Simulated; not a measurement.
# Lu4Zr3O12 (P-1) as a reference phase

Wanted: Lu4Zr3O12 (P-1) at rest, in the settings of the defect cells.

Program: an electronic-structure code. Level of theory: plane-wave PAW DFT, r2SCAN; relaxation of a reference phase for chemical potentials; PAW set soft_1. Results are calculated unless marked as measured.

**1. The starting structure**

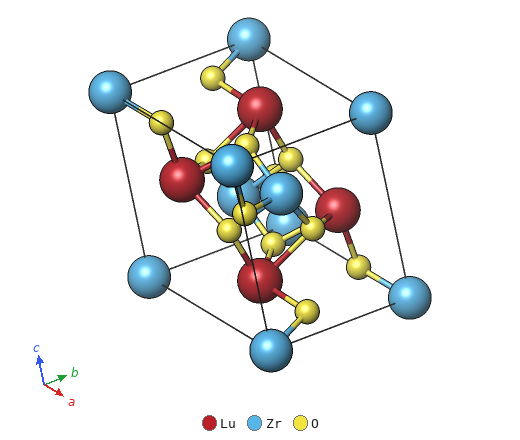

The cell as given, slightly off an axis (lutetium red, zirconium blue, oxygen yellow). Bonds to atoms that aren't drawn are left out. Some periodic images of atoms are drawn too.

**2. Reference phase**

Cell and atoms are relaxed together, until forces and stress fall under their thresholds.

Input file r2scan/input.yaml:

```yaml
crystal:
  lattice:
    - [6.2504039, 0.0, 0.0]
    - [-1.0295447, 6.1736575, 0.0]
    - [-1.0031857, -1.2480761, 6.1620206]
  atoms:
    - { symbol: Lu, position: [0.39149176, 0.69786909, 0.86449626] }
    - { symbol: Lu, position: [0.69049538, 0.86337281, 0.39033512] }
    - { symbol: Lu, position: [0.60850824, 0.30213091, 0.13550374] }
    - { symbol: Lu, position: [0.30950462, 0.13662719, 0.60966488] }
    - { symbol: Zr, position: [0.0, 0.0, 0.0] }
    - { symbol: Zr, position: [0.85225641, 0.3940019, 0.67754119] }
    - { symbol: Zr, position: [0.14774359, 0.6059981, 0.32245881] }
    - { symbol: O, position: [0.03964298, 0.67641924, 0.89782243] }
    - { symbol: O, position: [0.6828245, 0.92632974, 0.06028548] }
    - { symbol: O, position: [0.91691106, 0.07541958, 0.6862695] }
    - { symbol: O, position: [0.96035702, 0.32358076, 0.10217757] }
    - { symbol: O, position: [0.3171755, 0.07367026, 0.93971452] }
    - { symbol: O, position: [0.08308894, 0.92458042, 0.3137305] }
    - { symbol: O, position: [0.58404428, 0.18528738, 0.43110611] }
    - { symbol: O, position: [0.17452058, 0.42683145, 0.57359724] }
    - { symbol: O, position: [0.41616429, 0.57857923, 0.17815223] }
    - { symbol: O, position: [0.41595572, 0.81471262, 0.56889389] }
    - { symbol: O, position: [0.82547942, 0.57316855, 0.42640276] }
    - { symbol: O, position: [0.58383571, 0.42142077, 0.82184777] }
basis:
  ecutwfc: 500
  xc_grid: 2
hamiltonian:
  xc: r2scan
  pseudopotentials: { kind: paw, paw: { folder: soft_1 } }
kpoints:
  mp_grid: { grid: [5, 5, 5] }
scf:
  occupations: { method: fermi_dirac, width: 0.01 }
  max_iter: 150
output:
  forces: true
  stress: true
relax:
  f_tol: 0.01
  max_steps: 60
  cell: {}
checkpoint:
  write: "../r2scan.run"
  compress: false
  write_wavefunctions: false
  write_every: 100000
```

Launch:

```bash
dft run input.yaml --threads 4 --pin off --max-ram 6594MiB --backend cpu --events-out ev --progress --plain --runs-dir out
```

Numbers of over 12 decimals in the logs are rounded to 6 here.

The program printed:

```text
[... repeated set-up lines and file paths are left out, and long positions are rounded to six places ...]
Engine: dft, aarch64-unknown-linux-gnu
Pseudopotentials: kind: paw
Pseudopotential: Lu, paw, valence charge 25, recommended cutoff 500 eV (meta_gga), soft_1/Lu.paw
Pseudopotential: Zr, paw, valence charge 12, recommended cutoff 500 eV (meta_gga), soft_1/Zr.paw
Pseudopotential: O, paw, valence charge 6, recommended cutoff 500 eV (meta_gga), soft_1/O.paw
Functional definition: r2SCAN
  parameter k0 = 0.174
  parameter k1 = 0.065
  parameter a1 = 4.9479
  exchange = r2scan_x(k0 = k0, k1 = k1, a1 = a1)
  correlation = r2scan_c
Crystal: 19 atoms, lattice volume = 237.779 Å³
Basis set: ecut = 500 eV, 6051 PW (Γ), exchange–correlation on 96×96×96 points (8 copies of the dense FFT grid, shifted against one another)
Bands: 125, of which v1, the nominal top of the filled ones, is band 104 counted from 1 (103 counted from 0)
Symmetry: 2 space group operations
Space group: P-1 (ITA 2), of the structure as read, at distance tolerance 6.2e-5 Å
k-points: 63 of 125
Non-local potential: Lu, projectors of the file, l = 0: 3, l = 1: 2, l = 2: 2, l = 3: 3
Non-local potential: Zr, projectors of the file, l = 0: 3, l = 1: 2, l = 2: 2, l = 3: 1
Non-local potential: O, projectors of the file, l = 0: 2, l = 1: 2, l = 2: 1
PAW form: soft (Blöchl's): semilocal exchange-correlation on the pseudo side does not see the compensation charge
PAW frozen core: Lu, regenerated for the run's functional (the file was generated under x = pbe(κ = 0.804, μ = 0.219515), c = pbe(β = 0.066725))
PAW frozen core: Zr, regenerated for the run's functional (the file was generated under x = pbe(κ = 0.804, μ = 0.219515), c = pbe(β = 0.066725))
PAW frozen core: O, regenerated for the run's functional (the file was generated under x = pbe(κ = 0.804, μ = 0.219515), c = pbe(β = 0.066725))
PAW one-centre angular grid: Lu, 974 points (default); XC on 160 Gauss nodes
PAW one-centre angular grid: Zr, 590 points (default); XC on 160 Gauss nodes
PAW one-centre angular grid: O, 302 points (default); XC on 160 Gauss nodes
Initial density: superposition of atomic densities (chi_scale 0.1, normalization cell, long waves kept (reshape's long-wave potential 0.09 eV rms))
Initial wavefunctions: pseudopotential atomic-orbital guess
Functional: x = r2scan, c = r2scan; τ floored in thin density (d = 2e-4 eV/Å³)
SCF iter   1: F=—  HF=-78432.550732 eV  |F-HF|=—  |Δ(HF+E_count)|=         —  Δρ=8.90e-2  dr2=2.36e1  dr2_τ=1.66e0  ethr=3.10e-3  ⟨swp⟩=5.0  Hψ=31774  notcnv=0  defer=27
preconditioner: auto → Resta (q_TF=auto, 2.668 Å⁻¹)  ε∞=4.7  [insulator: Δε(μ)=4.287 eV  Ē_g=17.399 eV  σ=0.010 eV  W_gap=1.00  n_scr=80 (ndim 8)  ℏωp=33.5 eV  f_vac=0.000  D(μ)=0.00/eV (n_scr^D=0)  ε∞_Penn≈4.7]
SCF iter   2: F=—  HF=-78428.124899 eV  |F-HF|=—  |Δ(HF+E_count)|=    4.43e0  Δρ=3.99e-2  dr2=5.17e0  dr2_τ=3.30e-1  ethr=3.10e-3  ⟨swp⟩=4.0  Hψ=17037  notcnv=0  defer=852
SCF iter   3: F=—  HF=-78427.118268 eV  |F-HF|=—  |Δ(HF+E_count)|=    1.01e0  Δρ=2.68e-2  dr2=2.26e0  dr2_τ=5.71e-2  ethr=2.49e-3  ⟨swp⟩=3.2  Hψ=13703  notcnv=0  defer=543
automatic band count: iteration 3 solves 120 bands in place of 125: the levels show a gap, and the empty bands left out lie too high to hold charge; the band table lists the bands solved (type scf.n_extra_bands for more)
SCF iter   4: F=—  HF=-78426.652707 eV  |F-HF|=—  |Δ(HF+E_count)|=   4.66e-1  Δρ=1.00e-2  dr2=2.02e-1  dr2_τ=1.23e-2  ethr=1.09e-3  ⟨swp⟩=4.4  Hψ=16781  notcnv=0  defer=502
SCF iter   5: F=—  HF=-78426.761884 eV  |F-HF|=—  |Δ(HF+E_count)|=   1.09e-1  Δρ=7.23e-3  dr2=1.09e-1  dr2_τ=1.46e-2  ethr=9.71e-5  ⟨swp⟩=4.1  Hψ=16707  notcnv=0  defer=506
SCF iter   6: F=—  HF=-78426.734967 eV  |F-HF|=—  |Δ(HF+E_count)|=   2.69e-2  Δρ=1.32e-3  dr2=4.46e-3  dr2_τ=4.94e-4  ethr=5.23e-5  ⟨swp⟩=3.0  Hψ=12840  notcnv=0  defer=506
SCF iter   7: F=—  HF=-78426.737884 eV  |F-HF|=—  |Δ(HF+E_count)|=   2.92e-3  Δρ=1.03e-3  dr2=1.80e-3  dr2_τ=3.24e-4  ethr=2.14e-6  ⟨swp⟩=4.0  Hψ=14987  notcnv=0  defer=506
SCF iter   8: F=—  HF=-78426.736884 eV  |F-HF|=—  |Δ(HF+E_count)|=   1.00e-3  Δρ=5.04e-4  dr2=4.64e-4  dr2_τ=7.27e-5  ethr=8.67e-7  ⟨swp⟩=2.2  Hψ=14121  notcnv=0  defer=506
SCF iter   9: F=—  HF=-78426.737158 eV  |F-HF|=—  |Δ(HF+E_count)|=   2.74e-4  Δρ=4.17e-4  dr2=3.30e-4  dr2_τ=6.30e-5  ethr=2.23e-7  ⟨swp⟩=2.0  Hψ=14165  notcnv=0  defer=506
SCF iter  10: F=—  HF=-78426.737072 eV  |F-HF|=—  |Δ(HF+E_count)|=   8.55e-5  Δρ=7.46e-5  dr2=1.14e-5  dr2_τ=2.19e-6  ethr=1.59e-7  ⟨swp⟩=2.0  Hψ=11867  notcnv=0  defer=506
SCF iter  11: F=—  HF=-78426.737128 eV  |F-HF|=—  |Δ(HF+E_count)|=   5.51e-5  Δρ=1.78e-5  dr2=6.92e-7  dr2_τ=8.31e-8  ethr=5.48e-9  ⟨swp⟩=2.0  Hψ=14107  notcnv=0  defer=506
SCF iter  12: F=—  HF=-78426.737128 eV  |F-HF|=—  |Δ(HF+E_count)|=   6.72e-7  Δρ=6.33e-6  dr2=8.14e-8  dr2_τ=7.04e-9  ethr=4.81e-11  ⟨swp⟩=4.8  Hψ=40421  notcnv=0
SCF iter  13: F=-78426.737128 eV  HF=-78426.737128 eV  |F-HF|=1.09e-8  |Δ(HF+E_count)|=   7.24e-8  Δρ=2.87e-6  dr2=1.63e-8  dr2_τ=1.39e-9  ethr=3.92e-11  ⟨swp⟩=5.0  Hψ=31814  notcnv=0
SCF 1 converged in 13 iterations: F = -78426.737128 eV  dr2 = 1.63e-8
  greatest PAW one-centre occupation: 1.005 electrons in one spin orbital (limit 2), on the Zr atom at site 4 (counted from 0), in its partial waves of l = 0
relax step   1: F+E_penalty+E_count = -78426.73712823 eV  Δ(F+E_penalty+E_count) = +0.000e0 eV  max|allowed force component| = 2.299e-1 eV/Å  Δτ_max = 0.0000 Å  P = +3.011 GPa  Ω = 237.779 Å³  (13 SCF iters, dr2 threshold 1.00e-7 eV, accepted)
[... the SCF cycles and remarks between the steps are left out from here to the last step ...]
relax step   2: F+E_penalty+E_count = -78426.78291547 eV  Δ(F+E_penalty+E_count) = -4.579e-2 eV  max|allowed force component| = 9.934e-2 eV/Å  Δτ_max = 0.0249 Å  P = -0.791 GPa  Ω = 242.797 Å³  energy of the carried Pulay correction = -4.039e-3 eV  (8 SCF iters, dr2 threshold 1.90e-6 eV, accepted)
relax step   3: F+E_penalty+E_count = -78426.79302916 eV  Δ(F+E_penalty+E_count) = -1.011e-2 eV  max|allowed force component| = 6.171e-2 eV/Å  Δτ_max = 0.0112 Å  P = -0.213 GPa  Ω = 241.955 Å³  energy of the carried Pulay correction = -3.367e-3 eV  (6 SCF iters, dr2 threshold 1.90e-6 eV, accepted)
relax step   4: F+E_penalty+E_count = -78426.79167359 eV  Δ(F+E_penalty+E_count) = +1.356e-3 eV  max|allowed force component| = 1.487e-1 eV/Å  Δτ_max = 0.0372 Å  P = +0.152 GPa  Ω = 241.783 Å³  energy of the carried Pulay correction = -3.230e-3 eV  (9 SCF iters, dr2 threshold 3.92e-7 eV, rejected (line search))
relax step   5: F+E_penalty+E_count = -78426.79718203 eV  Δ(F+E_penalty+E_count) = -4.153e-3 eV  max|allowed force component| = 3.722e-2 eV/Å  Δτ_max = 0.0179 Å  P = +0.128 GPa  Ω = 241.750 Å³  energy of the carried Pulay correction = -3.203e-3 eV  (13 SCF iters, accepted)
relax step   6: F+E_penalty+E_count = -78426.79788256 eV  Δ(F+E_penalty+E_count) = -7.005e-4 eV  max|allowed force component| = 1.213e-2 eV/Å  Δτ_max = 0.0112 Å  P = -0.012 GPa  Ω = 242.016 Å³  energy of the carried Pulay correction = -3.416e-3 eV  (8 SCF iters, dr2 threshold 1.52e-7 eV, accepted)
relax step   7: F+E_penalty+E_count = -78426.79792399 eV  Δ(F+E_penalty+E_count) = -4.143e-5 eV  max|allowed force component| = 6.171e-3 eV/Å  Δτ_max = 0.0008 Å  P = -0.003 GPa  Ω = 242.004 Å³  energy of the carried Pulay correction = -3.406e-3 eV  (7 SCF iters, dr2 threshold 9.20e-9 eV, accepted)
Initial wavefunctions: pseudopotential atomic-orbital guess (no wavefunctions were taken with the density)
iter 1 solved again at ethr=4.59e-8 eV; its pass at ethr=3.10e-3 eV (dr2=9.55e-5 eV) is discarded
SCF iter   1: F=—  HF=-78426.801214 eV  |F-HF|=—  |Δ(HF+E_count)|=         —  Δρ=8.54e-5  dr2=1.34e-6  dr2_τ=6.73e-6  ethr=4.59e-8  ⟨swp⟩=4.3  Hψ=64177  notcnv=0
SCF iter   2: F=—  HF=-78426.801291 eV  |F-HF|=—  |Δ(HF+E_count)|=   7.66e-5  Δρ=4.41e-5  dr2=4.00e-7  dr2_τ=1.11e-6  ethr=6.45e-10  ⟨swp⟩=2.0  Hψ=14267  notcnv=0
SCF iter   3: F=—  HF=-78426.801294 eV  |F-HF|=—  |Δ(HF+E_count)|=   3.22e-6  Δρ=1.02e-5  dr2=9.82e-8  dr2_τ=3.33e-8  ethr=1.92e-10  ⟨swp⟩=2.0  Hψ=14427  notcnv=0
SCF iter   4: F=—  HF=-78426.801294 eV  |F-HF|=—  |Δ(HF+E_count)|=   3.18e-8  Δρ=2.36e-6  dr2=8.11e-9  dr2_τ=1.97e-9  ethr=4.72e-11  ⟨swp⟩=2.0  Hψ=14427  notcnv=0
SCF iter   5: F=—  HF=-78426.801294 eV  |F-HF|=—  |Δ(HF+E_count)|=   2.01e-9  Δρ=1.30e-6  dr2=1.86e-9  dr2_τ=5.24e-10  ethr=3.90e-12  ⟨swp⟩=2.0  Hψ=11863  notcnv=0
SCF iter   6: F=—  HF=-78426.801294 eV  |F-HF|=—  |Δ(HF+E_count)|=   1.21e-9  Δρ=6.14e-7  dr2=6.35e-10  dr2_τ=1.10e-10  ethr=1.00e-12  ⟨swp⟩=2.0  Hψ=14427  notcnv=0
SCF iter   7: F=-78426.801294 eV  HF=-78426.801294 eV  |F-HF|=8.73e-11  |Δ(HF+E_count)|=  7.28e-11  Δρ=2.39e-7  dr2=9.64e-11  dr2_τ=5.89e-12  ethr=1.00e-12  ⟨swp⟩=4.0  Hψ=35543  notcnv=0
SCF 8 converged in 7 iterations: F = -78426.801294 eV  dr2 = 9.64e-11
relax step   8: F+E_penalty+E_count = -78426.80129431 eV  Δ(F+E_penalty+E_count) = -3.370e-3 eV  max|allowed force component| = 6.197e-3 eV/Å  Δτ_max = 0.0000 Å  P = -0.009 GPa  Ω = 242.004 Å³  stress off target by 1.81e-2 GPa  SCF on the basis re-selected at this cell (its energy is not comparable with the rows above)  (7 SCF iters)
basis re-selected at this cell: Δ(F+E_penalty+E_count) = -3.370e-3 eV, ΔP = -0.007 GPa vs the last step (what re-selecting the basis moved, of the pressure what is left beyond the Pulay correction that the steps carried, after the strain that the cell walked [...]
SCF converged after 7 iterations
Free energy (F): -78426.801294 eV
Harris-Foulkes:  -78426.801294 eV  (|F-HF|=8.73e-11)
Internal energy: -78426.801294 eV  (E = F + TS)
E sigma→0 (E₀):  -78426.801294 eV
Fermi energy:    13.193052 eV
--- Per-component energies (eV) ---
  E_band       = -175.065840
  E_kinetic    = 4682.547377
  E_local      = -33952.172917  (includes V_loc(G=0)·N_el)
  E_nonlocal   = 3530.904710
  E_hartree    = 14029.939852
  E_xc         = -2141.250217
  E_vxc        = -3005.077942  (∫ρ·V_xc dr)
  E_paw        = -40627.854524  (= ΣΔE_a)
  E_vpaw       = 328.795415  (= ΣTr[D̂ρ^β])
  E_aug_tail   = 0.003180  (compensation charges beyond the density's cutoff)
  E_vtau       = 180.055269  (kinetic-family band-sum trace: ∫τ·v_τ [+ j·A + Jᵃ·Aᵃ] dr)
  E_ewald      = -23950.733655
  E_core_change = 1.814900  (= ΣΔE_core)
  E_smearing   = -0.000000  (= −TS)
  E_closure    = -0.000000  (closes the sum)
  Σ components = -78426.801294   (vs F -78426.801294, Δ=0.00e0)
--- Forces (eV/Å), atoms counted from 1 ---
  atom   1  Lu     0.00185801     0.00336630     0.00187474
  atom   2  Lu     0.00156185     0.00327729    -0.00035036
  atom   3  Lu    -0.00185801    -0.00336630    -0.00187474
  atom   4  Lu    -0.00156185    -0.00327729     0.00035036
  atom   5  Zr     0.00000000     0.00000000     0.00000000
  atom   6  Zr    -0.00062394    -0.00619697    -0.00012381
  atom   7  Zr     0.00062394     0.00619697     0.00012381
  atom   8  O      0.00002305    -0.00282574    -0.00189040
  atom   9  O      0.00015227    -0.00087244    -0.00012401
  atom  10  O     -0.00109273     0.00234317    -0.00121475
  atom  11  O     -0.00002305     0.00282574     0.00189040
  atom  12  O     -0.00015227     0.00087244     0.00012401
  atom  13  O      0.00109273    -0.00234317     0.00121475
  atom  14  O      0.00031057     0.00242941     0.00189183
  atom  15  O      0.00020879     0.00022057    -0.00027790
  atom  16  O     -0.00024150    -0.00166885     0.00031663
  atom  17  O     -0.00031057    -0.00242941    -0.00189183
  atom  18  O     -0.00020879    -0.00022057     0.00027790
  atom  19  O      0.00024150     0.00166885    -0.00031663
  max |Σ_I F_I| component: 2.17e-19 eV/Å
--- Stress (GPa, compression-positive) ---
       -0.009461      -0.003164      -0.005398
       -0.003163      -0.011900      -0.004629
       -0.005398      -0.004629      -0.006264
  P = ⅓ Tr σ = -0.0092 GPa (-0.092 kbar)
--- Relaxed structure (7 steps of the walk, 6 accepted, 1 SCFs on fresh bases) ---
  F+E_penalty+E_count = -78426.80129431 eV   max|allowed force component| = 6.197e-3 eV/Å   (the final SCF, on the basis selected at the relaxed cell)
  cell:  # Å, volume = 242.0041 Å³
    - [6.266376, 0.0015481, 0.00295104]
    - [-1.030646, 6.202395, -0.010688]
    - [-1.003149, -1.264369, 6.227893]
  atoms:
    - { symbol: Lu, position: [0.389108, 0.698461, 0.865014] }
    - { symbol: Lu, position: [0.693071, 0.864500, 0.389297] }
    - { symbol: Lu, position: [0.610892, 0.301539, 0.134986] }
    - { symbol: Lu, position: [0.306929, 0.135500, 0.610703] }
    - { symbol: Zr, position: [0, 0, 0] }
    - { symbol: Zr, position: [0.850065, 0.395330, 0.674133] }
    - { symbol: Zr, position: [0.149935, 0.604670, 0.325867] }
    - { symbol: O, position: [0.033319, 0.676818, 0.891913] }
    - { symbol: O, position: [0.683856, 0.929474, 0.059659] }
    - { symbol: O, position: [0.918655, 0.079514, 0.688952] }
    - { symbol: O, position: [0.966681, 0.323182, 0.108087] }
    - { symbol: O, position: [0.316144, 0.070526, 0.940341] }
    - { symbol: O, position: [0.081345, 0.920486, 0.311048] }
    - { symbol: O, position: [0.583841, 0.186764, 0.431658] }
    - { symbol: O, position: [0.173658, 0.427923, 0.573866] }
    - { symbol: O, position: [0.415286, 0.580478, 0.178242] }
    - { symbol: O, position: [0.416159, 0.813236, 0.568342] }
    - { symbol: O, position: [0.826342, 0.572077, 0.426134] }
    - { symbol: O, position: [0.584714, 0.419522, 0.821758] }
```

It took 7.4 min on 4 threads of Arm Neoverse V2, shared host; peak memory 2.4 GiB.

Relaxation path:

```csv
step,energy less that of the first step (eV),largest force component (eV/Å),pressure (GPa),volume (Å³)
1,0.0000,0.2299,3.01,237.78
2,-0.0458,0.0993,-0.79,242.80
3,-0.0559,0.0617,-0.21,241.95
4,-0.0545,0.1487,0.15,241.78
5,-0.0601,0.0372,0.13,241.75
6,-0.0608,0.0121,-0.01,242.02
7,-0.0608,0.0062,0.00,242.00
8*,-0.0642,0.0062,-0.01,242.00
```

Relaxation steps marked * repeat the geometry before them on a plane-wave basis chosen anew for their cell, so energy and pressure can jump there. Relaxation step 4 was tried and not accepted.

The run keeps the 2 symmetry operations that it works with, so distortions that break them were not tested.

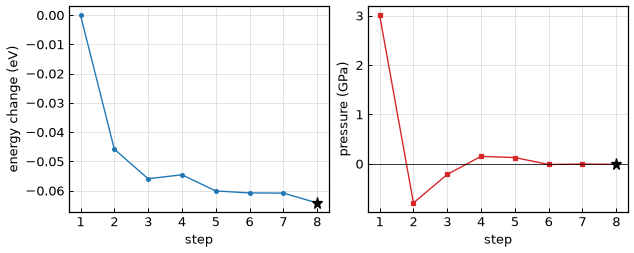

Energy and pressure along the relaxation. Stars mark steps on a basis chosen anew.

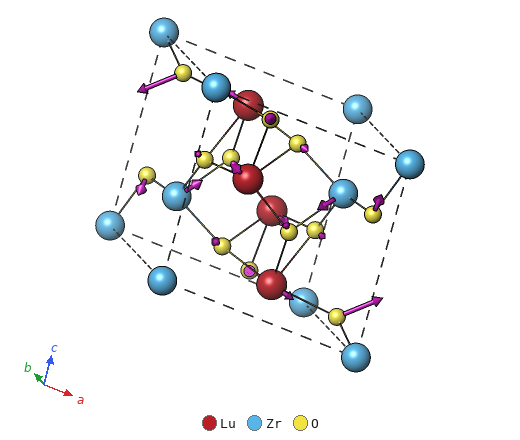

Displacements in the relaxation, exaggerated, measured against the changing cell; the longest in the cell stands for 0.05 Å. Bonds to atoms that aren't drawn are left out. Some periodic images of atoms are drawn too.

```csv
cell as run,before,after,change
a (Å),6.250,6.266,+0.3 %
b (Å),6.259,6.287,+0.5 %
c (Å),6.367,6.434,+1.1 %
α (°),99.64,99.79,+0.1 %
β (°),99.07,98.95,-0.1 %
γ (°),99.47,99.42,-0.0 %
volume (Å³/atom),12.51,12.74,+1.8 %
```

The atoms that moved most (Å, as changes of fractional coordinates times the final cell):

```csv
atom,dx,dy,dz,length
O8,-0.034,0.010,-0.037,0.051
O11,0.034,-0.010,0.037,0.051
O10,0.004,0.022,0.017,0.028
O13,-0.004,-0.022,-0.017,0.028
Zr7,0.012,-0.013,0.021,0.027
Zr6,-0.012,0.013,-0.021,0.027
O12,-0.004,-0.020,0.004,0.021
O9,0.004,0.020,-0.004,0.021
```

The relaxed structure:

```xyz
19
Lattice="6.2664 0.0015 0.0030 -1.0306 6.2024 -0.0107 -1.0031 -1.2644 6.2279" Properties=species:S:1:pos:R:3 pbc="T T T"
Lu    0.8507    3.2390    5.3809
Lu    3.0615    4.8708    2.4173
Lu    3.3819    1.7005    0.8393
Lu    1.1711    0.0687    3.8028
Zr    0.0000    0.0000    0.0000
Zr    4.2431    1.6010    4.1967
Zr   -0.0105    3.3386    2.0234
O    -1.3835    3.0702    5.5476
O     3.2675    5.6906    0.3636
O     4.9836   -0.3765    4.2926
O     5.6161    1.8693    0.6726
O     0.9651   -0.7510    5.8565
O    -0.7510    5.3161    1.9276
O     3.0331    0.6135    2.6880
O     0.0715    1.9288    3.5699
O     1.8253    3.3756    1.1051
O     1.1995    4.3261    3.5321
O     4.1611    3.0107    2.6502
O     2.4073    1.5639    5.1151
```

Numbers from this step:

| Item | Value |
| --- | --- |
| energy per atom on the program's zero | -4127.7264 eV |

The relaxation ends with a largest force component of 0.0062 eV/Å and a pressure of -0.01 GPa.

**3. Summary of results**

```json
{
 "formation energy from Lu (hcp), Zr (hcp) and O (O2 molecule)": "-3.826 eV/atom",
 "volume per atom, start and end": "12.51 and 12.74 Å³",
 "cell vectors at the end, lengths": "6.266, 6.287, 6.434 Å"
}
```

**Reading.** The cell grew by 1.8 % in volume. From the first step to the last the energy fell by 0.064 eV, across changes of basis, and the largest move was 0.05 Å (O8 and 1 other atom alike). The energy per atom is on the program's own zero and has a meaning only in differences between runs alike.

[Logs are printed without paths, hosts, clocks, repeated set-up lines and the standing remarks that a program may print on its own settings, such as how far it seeks lower states.]

[Elemental Th, Pa, Ac and Ra were run at their measured lattice, without relaxation.]

[Hosts, paths, dates, database ids (printed as entryN), source tags and the programs' standing remarks are cut or masked in the printed files.]
